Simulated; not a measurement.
Band-structure calculation, with input and output: GaO4

- system: GaO4 (5 atoms in the cell)
- method: DFT PBE, scalar-relativistic, plane waves, PAW, spin-polarised

The structure was made by a generator, so it may or may not be a known phase. Figures and captions count atoms from 1; the log counts them from 0 in places.

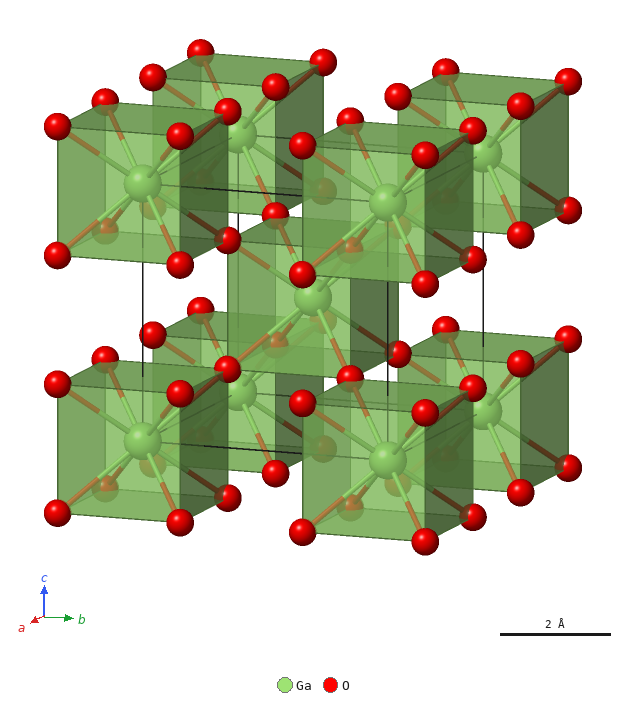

**Figure 1.** The structure (polyhedral view of the cell 2 times as large as that of the calculation, set on its symmetry axes, seen slightly off an axis; polyhedra are completed across the faces of the cell). An atom can appear more than once, as a periodic image.

## Summary

| quantity | value |
| --- | --- |
| outcome | converged |
| space group (tolerance 0.01 Å) | Im-3m (229) |
| electrons treated | 37 |
| free energy | −6040.6738 eV |
| Fermi energy | 4.368 eV |
| gap on the k-point mesh | none (metallic) |
| net moment of the cell | 4.92 μB |
| integrated absolute moment | 5.06 μB |
| pressure | 0.05 GPa |
| largest force (length of the vector) | under 0.001 eV/Å |
| hardware | 1 thread of Arm Neoverse V2, 24 GiB of memory available, shared host |
| wall time | 39 s |
| peak memory | 0.42 GiB |

The program warns: the state was not tested for a lower one.

## The input
```yaml
crystal:
  lattice:
    - [-2.3965149232, 2.3965149232, 2.3965149232]
    - [2.3965149232, -2.3965149232, 2.3965149232]
    - [2.3965149232, 2.3965149232, -2.3965149232]
  atoms:
    - { symbol: Ga, position: [0.0, 0.0, 0.0] }
    - { symbol: O, position: [0.0, 0.0, 0.5], spin: 1.27 }
    - { symbol: O, position: [0.5, 0.0, 0.0], spin: 1.27 }
    - { symbol: O, position: [0.5, 0.5, 0.5], spin: 1.27 }
    - { symbol: O, position: [0.0, 0.5, 0.0], spin: 1.27 }
basis:
  ecutwfc: 420
kpoints:
  mp_grid: { grid: [12, 12, 12] }
  band_path:
    path:
      - [[0.0, 0.0, 0.0], [0.5, -0.5, 0.5], [0.0, 0.0, 0.5], [0.0, 0.0, 0.0], [0.25, 0.25, 0.25], [0.5, -0.5, 0.5]]
      - [[0.25, 0.25, 0.25], [0.0, 0.0, 0.5]]
    npoints: 14
hamiltonian:
  xc: pbe
scf:
  occupations: { method: gaussian, width: 0.1 }
  n_extra_bands: 12
output:
  forces: true
  stress: true
  eigenvalues: true
  populations: true
  dos: { projected: true, de: 0.02, nscf_kmesh: { grid: [15, 15, 15] } }
  bader: true
  write_density: true
  write_potential: true
  elf: true
  volumetric_format: npy
magnetization:
  spin_polarized: true
checkpoint:
  read: start.run
  write: ck
  compress: false
  write_wavefunctions: false
  write_every: 100000
```

Launch command:
```bash
dft run input.yaml --threads 1 --pin off --max-ram 2560MiB --backend cpu --events-out ev --progress --plain --runs-dir out
```

## Output
```
Warning: checkpoint.read: spin seed differs: saved a6b8486c3541…, current cbef639830d6…; the loaded state replaces the seed-built initial guess (but the starting_ns of a DFT+U solve that opens without the state's occupation matrices), so the run may converge into the producing seed's basin, or, where the symmetry group that follows from this deck's starting moments and starting_ns does not hold the saved magnetisation, lose that magnetisation at its first build. Where atoms have moved since the state was saved, this difference can also decide whether moments are moved with them. A self-consistent run of this deck without the state starts from its starting moments and, under a DFT+U term, its starting_ns
scf.n_extra_bands = 12 over 19 filled bands (N_el = 37.0): the run solves 31 bands
Engine: dft, aarch64-unknown-linux-gnu
Pseudopotentials: kind: paw
Pseudopotential: Ga, paw, valence charge 13, recommended cutoff 420 eV (normal), Ga.paw
Pseudopotential: O, paw, valence charge 6, recommended cutoff 420 eV (normal), O.paw
Functional definition: PBE
  parameter kappa = 0.804
  parameter beta = 0.06672455060314922
  exchange = pbe_x(kappa = kappa, mu = beta*pi^2/3)
  correlation = pbe_c(beta = beta)
Crystal: 5 atoms, lattice volume = 55.055 Å³
Basis set: ecut = 420 eV, 1061 PW (Γ), exchange–correlation on 60×60×60 points (8 copies of the dense FFT grid, shifted against one another)
Bands: 31, of which v1, the nominal top of the filled ones, is band 19 counted from 1 (18 counted from 0)
Symmetry: 48 space group operations
Space group: Im-3m (ITA 229), of the structure as read, at distance tolerance 3.8e-5 Å
Magnetic group: BNS 229.140 (UNI 1642), of the structure as read, at distance tolerance 3.8e-5 Å
k-points: 72 of 1728
Non-local potential: Ga, projectors of the file, l = 0: 2, l = 1: 2, l = 2: 3, l = 3: 1
Non-local potential: O, projectors of the file, l = 0: 2, l = 1: 2, l = 2: 1
PAW form: soft (Blöchl's): semilocal exchange-correlation on the pseudo side does not see the compensation charge
PAW one-centre angular grid: Ga, 590 points (default); XC on 64 Gauss nodes
PAW one-centre angular grid: O, 110 points (default); XC on 64 Gauss nodes
Initial density: read from a saved state, or passed on in memory by an earlier SCF of this step, an earlier step, the calling program or the single point that the run made first
Stability of the state it starts from, as read at its close in the collinear treatment: not read negative (Ritz values of 1 − χ₀K, real part plus size of imaginary part, from 0.65 to 1.2, by its mixing steps under the symmetry group of the SCF that read it); its run was given moments
Starting moments: Σ|m| = 5.08 μB on 4 of 5 sites; this step starts from the density that it was given
Initial wavefunctions: pseudopotential atomic-orbital guess
Functional: x = pbe(κ = 0.804, μ = 0.2195149727645171), c = pbe(β = 0.06672455060314922)
iter 1 solved again at ethr=6.67e-8 eV; its pass at ethr=3.10e-3 eV (dr2=2.47e-5 eV) is discarded
SCF iter   1: F=—  HF=-6040.673791 eV  |F-HF|=—  |Δ(HF+E_count)|=         —  Δρ=3.18e-7 (↑1.58e-7 ↓3.18e-7)  dr2=7.31e-11  dr2_m=7.71e-12  M=4.923 μB ∫|m|=5.073 μB  β_m=0.30  ethr=6.67e-8  ⟨swp⟩=3.0  Hψ=30484  notcnv=0
eigensolver tolerance schedule: the retry pair's looser diagonalisation over-reported the residual by 337921.73 of it (diagonalisation noise at an unbounded share of the residual, at the tolerance the schedule requests for it); recorded, not acted on — ethr = c·dr2/N_el stays at c = 1.0e-1
preconditioner: auto → Kerker (q_TF=auto, 2.553 Å⁻¹)  [metal: Δε(μ)=0.009 eV  Ē_g=20.413 eV  σ=0.100 eV  W_gap=0.05  n_scr=12 (ndim 8)  ℏωp=30.4 eV  f_vac=0.058  D(μ)=2.16/eV (n_scr^D=18)]
spin=Collinear: Kerker preconditioning applied to the charge; magnetization (m = ρ↑ − ρ↓) channel mixes plain (no charge-response kernel on spin).
SCF iter   2: F=-6040.673791 eV  HF=-6040.673791 eV  |F-HF|=3.37e-11  |Δ(HF+E_count)|=   1.43e-8  Δρ=1.20e-7 (↑7.91e-8 ↓1.20e-7)  dr2=1.17e-11  dr2_m=2.70e-12  M=4.923 μB ∫|m|=5.073 μB  ethr=1.00e-12  ⟨swp⟩=8.8  Hψ=21958  notcnv=0
SCF 1 converged in 2 iterations: F = -6040.673791 eV  dr2 = 1.17e-11
  greatest PAW one-centre occupation: 0.997 electrons in one spin orbital (limit 2), on the Ga atom at site 0 (counted from 0), in its partial waves of l = 2
NSCF: frozen V_eff on 86 k-points
NSCF: frozen V_eff on 120 k-points
SCF converged after 2 iterations
Magnetization: 4.9228 μB (20.9614 up, 16.0386 down)
Absolute magnetization: 5.0644 μB (∫|ρ↑−ρ↓|, with the PAW one-centre terms)
Spin contamination: 0.0223 ħ² per cell (⟨S²⟩ above its minimum at these occupations)
Per-site moments (μB) at R_I (Å): [(-0.02184313921539314, 0.8561201566663816), (1.1589110681536687, 0.8561201566663816), (1.1589110681536692, 0.8561201566663816), (1.1589110681536687, 0.8561201566663816), (1.1589110681536698, 0.8561201566663816)]
Free energy (F): -6040.673791 eV
Harris-Foulkes:  -6040.673791 eV  (|F-HF|=3.37e-11)
Internal energy: -6040.662989 eV  (E = F + TS)
E sigma→0 (E₀):  -6040.668390 eV
Entropy (-TS):   -0.010802 eV (-2.160 meV/atom)
Fermi energy:    4.368089 eV
--- Per-component energies (eV) ---
  E_band       = -154.640057
  E_kinetic    = 793.964800
  E_local      = -3323.344389  (includes V_loc(G=0)·N_el)
  E_nonlocal   = 631.858805
  E_hartree    = 1367.721937
  E_xc         = -353.172981
  E_vxc        = -420.366558  (∫ρ·V_xc dr)
  E_paw        = -2630.528407  (= ΣΔE_a)
  E_vpaw       = -572.205842  (= ΣTr[D̂ρ^β])
  E_aug_tail   = 0.009086  (compensation charges beyond the density's cutoff)
  E_ewald      = -2527.171841
  E_smearing   = -0.010802  (= −TS)
  E_closure    = 0.000000  (closes the sum)
  Σ components = -6040.673791   (vs F -6040.673791, Δ=0.00e0)
--- Forces (eV/Å), atoms counted from 1 ---
  atom   1  Ga    -0.00000000     0.00000000     0.00000000
  atom   2  O      0.00000000     0.00000000    -0.00000000
  atom   3  O      0.00000000    -0.00000000     0.00000000
  atom   4  O      0.00000000    -0.00000000     0.00000000
  atom   5  O      0.00000000    -0.00000000    -0.00000000
  max |Σ_I F_I| component: 1.90e-29 eV/Å
--- Stress (GPa, compression-positive) ---
        0.047762      -0.000000       0.000000
        0.000000       0.047762       0.000000
        0.000000       0.000000       0.047762
  P = ⅓ Tr σ = 0.0478 GPa (0.478 kbar)
--- Band table (eV; the first three rows and the last of 144) ---
  k-point 0 ↑: bands = ["-15.3769", "-12.9352", "-12.9352", "-12.9352", "-8.8394", "-8.8394", "-8.3949", "-8.3949", "-8.3949", "-1.2666", "-1.2666", "-1.2666", "0.3552", "0.3552", "0.3552", "3.3803", "3.3803", "3.3803", "3.8827", "4.4539", "4.4539", "6.2740", "14.8599", "15.7346", "15.7346", "19.3740", "19.3740", "19.3740", "24.3644", "24.3644", "26.0776"]
  k-point 1 ↑: bands = ["-15.3343", "-12.9687", "-12.9419", "-12.9265", "-8.8410", "-8.8406", "-8.4437", "-8.4297", "-8.3951", "-1.2922", "-1.2476", "-1.1495", "0.3629", "0.3740", "0.4282", "3.2150", "3.3097", "3.3995", "3.8398", "4.3880", "4.4240", "6.5479", "14.9778", "15.8013", "15.8386", "19.1618", "19.1810", "19.4304", "24.3560", "24.3932", "25.7396"]
  k-point 2 ↑: bands = ["-15.2090", "-13.0701", "-12.9603", "-12.9023", "-8.8456", "-8.8442", "-8.5735", "-8.5241", "-8.3959", "-1.3552", "-1.1982", "-0.8181", "0.3900", "0.4377", "0.6414", "2.8289", "3.1069", "3.4530", "3.7001", "4.1929", "4.3468", "7.2445", "15.2954", "15.9788", "16.1024", "18.6342", "18.7074", "19.6172", "24.3060", "24.3943", "25.2006"]
  k-point 71 ↓: bands = ["-11.8619", "-11.8619", "-11.8619", "-9.3345", "-9.0579", "-9.0579", "-9.0579", "-8.9034", "-8.9034", "-3.8254", "0.9210", "0.9210", "2.9317", "2.9317", "2.9317", "5.9215", "5.9215", "5.9215", "6.7002", "6.7002", "6.7002", "14.0901", "14.2404", "14.2404", "14.2404", "19.9309", "19.9309", "22.1332", "22.1332", "22.1332", "23.8411"]
--- Löwdin populations: 5 sites ---
  site symbol       q [e]    m [muB]
     0     Ga     12.0002    -0.1384
     1      O      6.2254     1.2695
     2      O      6.2254     1.2695
     3      O      6.2254     1.2695
     4      O      6.2254     1.2695
  spilling = 0.002655 (of n_electrons = 37.000000)
--- Bader charges: 5 sites ---
  site symbol  charge [e]  shift [e]    m [muB]
     0     Ga      1.9872     0.0084    -0.0490
     1      O     -0.4968     0.0021     1.2429
     2      O     -0.4968     0.0021     1.2429
     3      O     -0.4968     0.0021     1.2429
     4      O     -0.4968     0.0021     1.2429
  estimated error of the sums over rays = 9.2e-5 e
```

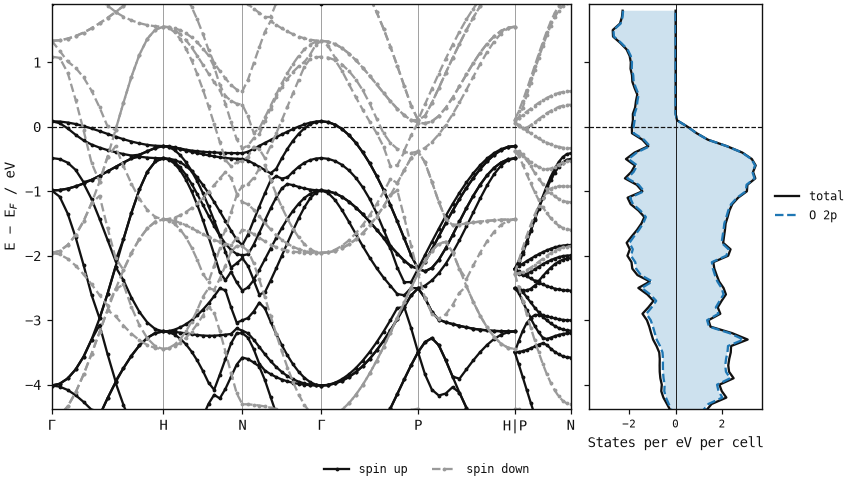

**Figure 2.** Band structure along Γ–H–N–Γ–P–H|P–N and density of states (projected on Löwdin-orthogonalised atomic shells), with energies from the Fermi level. Bands cross the Fermi level: a metal at this level of theory.

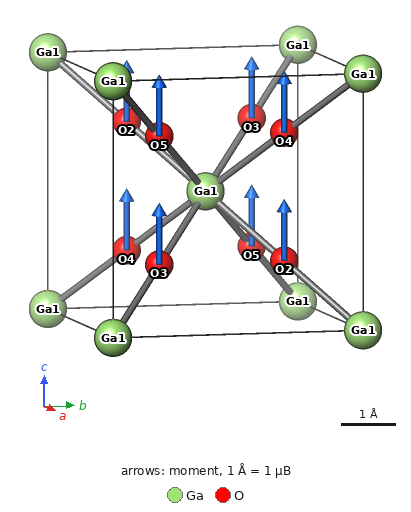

**Figure 3.** Magnetic moments of the sites as blue arrows (ball-and-stick view of the cell 2 times as large as that of the calculation, set on its symmetry axes, seen slightly off an axis; atoms are numbered from 1 in the order of the input); small moments hardly show. The run is collinear, so the axis drawn is arbitrary. Site moments: all 4 O atoms (1.16 μB). They are counted near the atoms and needn't add up to the moment of the cell.

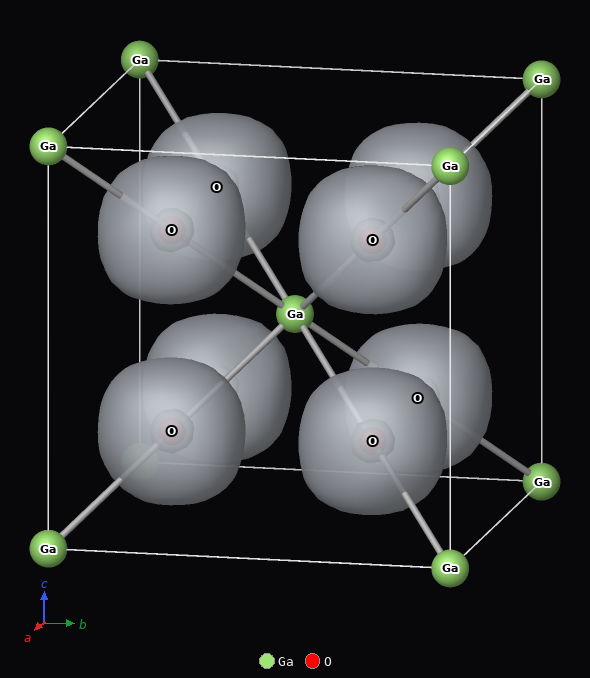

**Figure 4.** Isosurface of the electron localisation function at 0.6 (grey), seen at an oblique angle. Core shells and regions of very low density are left out. Sticks mark near contacts. The outline is the cell set on symmetry axes. Along the contacts the grid gives the following. Ga–O (2.08 Å): the ELF is about 0.25 at the midpoint (no shared pair; the contact is polar). Core electrons are frozen (PAW), so the fields are smoothed inside the atomic spheres.

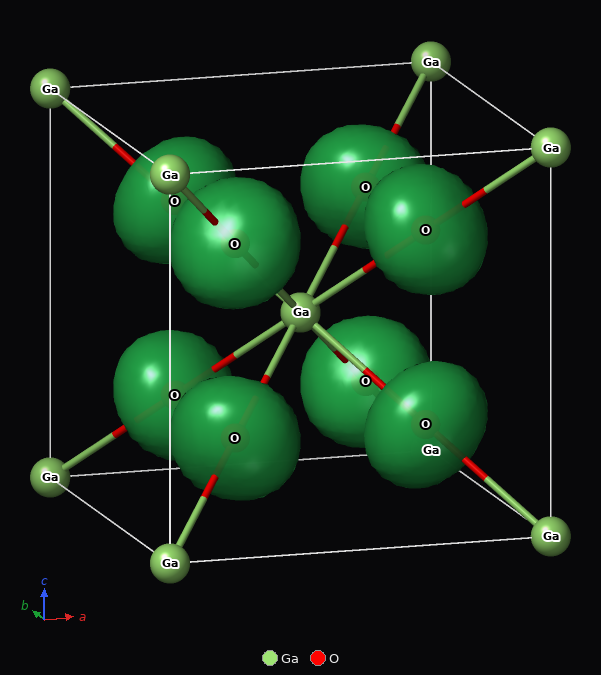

**Figure 5.** Isosurface of the spin density (up minus down) at +0.15 e/Å³ (green), seen slightly off an axis. Sticks mark near contacts. The outline is the cell set on symmetry axes. The cell of the calculation (5 atoms) carries 4.9 μB net.
